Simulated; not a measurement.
**Run report: C8H11ClS (charge −1), single-point calculation**

- system: C8H11ClS (dimethylphenylsulfonium chloride), charge −1, multiplicity 2
- method: UKS PBE0-D4/def2-TZVP

The geometry comes from this level: r2SCAN-D4/def2-SVP.

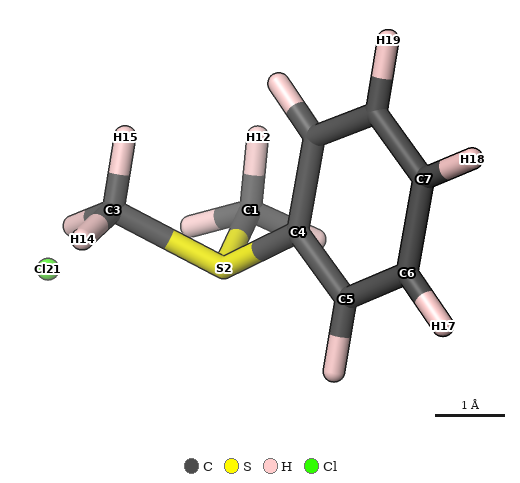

Fig. 1: The structure as given in the input (stick view, seen at a tilt; atoms are numbered from 1 in the order of the input). Bond lengths as drawn: C–C 1.38 to 1.45 Å, C–H 1.09 to 1.12 Å and C–S 1.71 to 1.85 Å.

The input:
```yaml
crystal:
  periodic: [false, false, false]
  atoms:
    - {symbol: C, position_ang: [2.165098, 0.461437, 1.024711]}
    - {symbol: S, position_ang: [1.180572, -0.771310, 0.062413]}
    - {symbol: C, position_ang: [1.847299, -0.247007, -1.575117]}
    - {symbol: C, position_ang: [-0.480648, -0.370430, 0.148369]}
    - {symbol: C, position_ang: [-1.412787, -1.382834, 0.558217]}
    - {symbol: C, position_ang: [-2.759698, -1.103077, 0.655190]}
    - {symbol: C, position_ang: [-3.267396, 0.199062, 0.353978]}
    - {symbol: C, position_ang: [-2.354110, 1.196398, -0.046377]}
    - {symbol: C, position_ang: [-0.993209, 0.947895, -0.154607]}
    - {symbol: H, position_ang: [1.952092, 0.271068, 2.085774]}
    - {symbol: H, position_ang: [3.230427, 0.258343, 0.743923]}
    - {symbol: H, position_ang: [1.845915, 1.474628, 0.737877]}
    - {symbol: H, position_ang: [2.959132, -0.346578, -1.476946]}
    - {symbol: H, position_ang: [1.416191, -0.928933, -2.321139]}
    - {symbol: H, position_ang: [1.539378, 0.790786, -1.771573]}
    - {symbol: H, position_ang: [-1.036605, -2.385006, 0.792619]}
    - {symbol: H, position_ang: [-3.447262, -1.896981, 0.968684]}
    - {symbol: H, position_ang: [-4.336018, 0.416181, 0.432881]}
    - {symbol: H, position_ang: [-2.724914, 2.202112, -0.281214]}
    - {symbol: H, position_ang: [-0.312152, 1.744968, -0.468762]}
    - {symbol: Cl, position_ang: [4.988706, -0.530722, -0.468906]}
basis:
  gaussian: {orbitals: def2-TZVP, initial_orbitals: start.molden}
total_charge: -1
magnetization: {spin_polarized: true, initial_magnetization: 1}
hamiltonian: {xc: pbe0, dispersion: d4}
scf: {omitted_lower_state_checks: [starts]}
output: {orbitals: {seedname: orbitals}}
```

Run on 4 threads of Arm Neoverse V1, 23 GiB of memory available, shared host.

Command:
```bash
dft run in.yaml --threads 4 --pin off --events-out ev --progress --plain --max-ram 6963MiB
```

The program's output:
```
Functional definition: PBE0
  name "PBE0"
  cite "Adamo & Barone, J. Chem. Phys. 110, 6158 (1999) doi:10.1063/1.478522"
  cite "Perdew, Burke & Ernzerhof, Phys. Rev. Lett. 77, 3865 (1996) doi:10.1103/PhysRevLett.77.3865"
  parent pbe
  parameter a = 0.25
  parameter kappa = 0.804
  parameter beta = 0.06672455060314922
  exchange = (1 - a)*pbe_x(kappa = kappa, mu = beta*pi^2/3) + a*exact_x
  correlation = pbe_c(beta = beta)
these checks for a lower state are left out or cut short: starts
2463 factors; their error is unknown
mean field evaluation 1: about -31812.7907 eV, gradient 1.3e2 eV
mean field evaluation 2: about -31818.6252 eV, gradient 6.0e0 eV
mean field evaluation 4: about -31818.9059 eV, gradient 5.2e-1 eV
mean field evaluation 8: about -31818.9073 eV, gradient 1.3e-4 eV
mean field -31818.90727151 eV, -1169.3232745981 hartree, gradient 1.4e-5 eV, S^2 0.765496; 0 other end points of the search recorded, 0 dependent functions left out
reference -31818.90731456 eV, -1169.3232761799 hartree; 47, 46 occupied and 341, 342 virtual orbitals, 2463 factors
Total energy: -31819.50928375 eV, -1169.3453981398 hartree
Checks for a lower state left out: starts
```

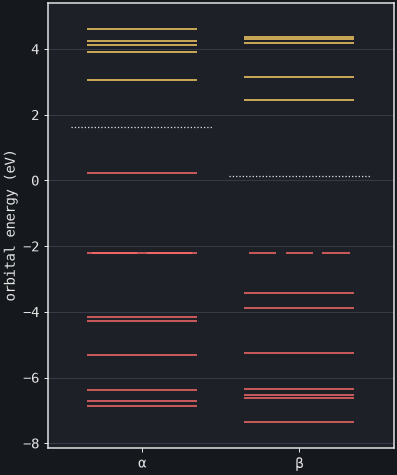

Fig. 2: Orbital energies near the frontier for α and β spins; the dotted line parts filled from empty levels, and levels within 0.02 eV of each other stand side by side. α: highest filled 0.23 eV, lowest empty 3.04 eV, 2.81 eV apart; β: highest filled −2.20 eV, lowest empty 2.44 eV, 4.64 eV apart.

Key numbers:

```json
{"quantity": "outcome", "value": "converged"}
{"quantity": "total energy", "value": "−31819.5093 eV"}
{"quantity": "mean-field energy", "value": "−31818.9073 eV"}
{"quantity": "dispersion energy", "value": "−0.6020 eV"}
{"quantity": "⟨S²⟩", "value": "0.765"}
{"quantity": "SCF solution under orbital rotations", "value": "stable"}
{"quantity": "HOMO (either spin)", "value": "0.23 eV"}
{"quantity": "LUMO (either spin)", "value": "2.44 eV"}
{"quantity": "wall time", "value": "54 s (CPU time 3.5 min)"}
{"quantity": "peak memory", "value": "2.2 GiB"}
```

The highest filled orbital lies above zero: either the extra electron isn't bound at this level, or the self-interaction error of the functional lifts the level.
